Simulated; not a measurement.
**Co: density, localisation and related maps**

Input

```
crystal:
  lattice:
    - [2.4386692229, 0.0, 0.0]
    - [-1.2193346114, 2.1119494984, 0.0]
    - [0.0, 0.0, 3.9583392638]
  atoms:
    - { symbol: Co, position: [0.3333333333, 0.6666666667, 0.25], spin: 0.5 }
    - { symbol: Co, position: [0.6666666667, 0.3333333333, 0.75], spin: 0.5 }
magnetization:
  spin_polarized: true
kpoints:
  mp_grid: { grid: [15, 15, 8] }
scf:
  occupations: { method: fermi_dirac, width: 0.08 }
  lower_state_search: "off"
hamiltonian:
  xc: pbe
  pseudopotentials: { kind: paw }
output:
  forces: true
  stress: true
  eigenvalues: true
  write_density: true
  write_potential: true
  elf: true
  volumetric_format: npy
```

Command:

```sh
dft run input.yaml --threads 1 --pin off --max-ram 3072MiB --backend cpu --events-out ev --progress --plain --runs-dir out
```

Below, planes, directions and counts refer to the conventional cell (a = 2.44 Å, b = 2.44 Å, c = 3.96 Å, α = 90.00°, β = 90.00°, γ = 120.00°).

Space group P6₃/mmc; computed pressure about 16 GPa in this cell; spin-polarised.

All numbers below come from DFT, PBE, PAW with the program's default frozen-core files, scalar-relativistic.

The density is the valence pseudo-density of a PAW calculation; it isn't the true density close to the nuclei.

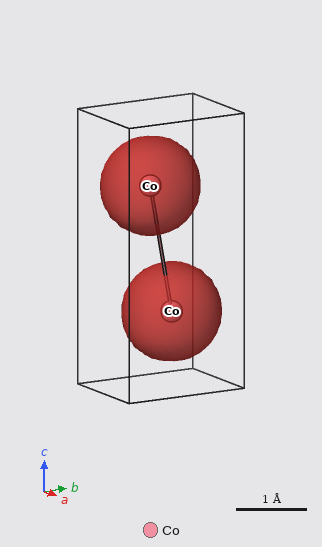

Figure 1. Isosurfaces of the magnetisation density (up minus down) at +0.2 (red) and −0.2 e/Å³ (blue), seen slightly off an axis. Sticks mark near contacts.

Q: Describe the spin distribution.

A: The spin density sits on Co: +1.6 μB (×2) in one cell of 2 atoms: parallel moments (a ferromagnetic arrangement) in this solution. The cell of the calculation (2 atoms) carries 3.2 μB of net spin moment. Only one sign reaches the isovalue.

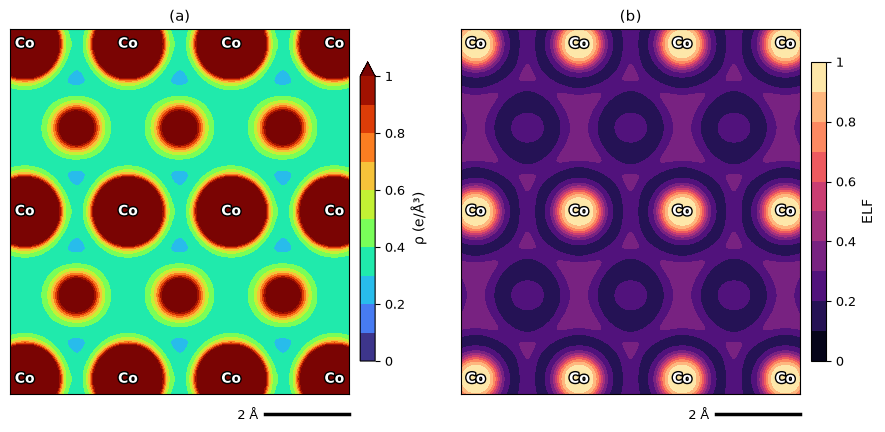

Figure 2. (a) valence pseudo-density; (b) ELF on the (100) plane of the conventional cell.

Q: Describe what can be read from this map.

A: The plane passes through Co nuclei. Atoms just off the plane (Co, 0.7 Å away) can leave unmarked features too. Co–Co (2.44 Å): ρ is about 0.39 e/Å³ halfway; the ELF is about 0.25 at the midpoint (no localised pair shows between them). Between the atoms the lowest density in this plane is 0.29 e/Å³. The features right at Co lie inside the PAW spheres, where the map follows smoothed inner orbitals and isn't to be read closely.

Q: Metal or insulator at this level of theory?

A: It is metallic or semimetallic at this level of theory: no gap opens.

Time and hardware: the run behind this (2 atoms in its input) took 12 s of wall time on one thread of Intel Xeon Platinum 8275CL (Skylake/Cascade Lake), with a peak memory of 0.42 GiB. The host was shared with other jobs. The program was a development build.
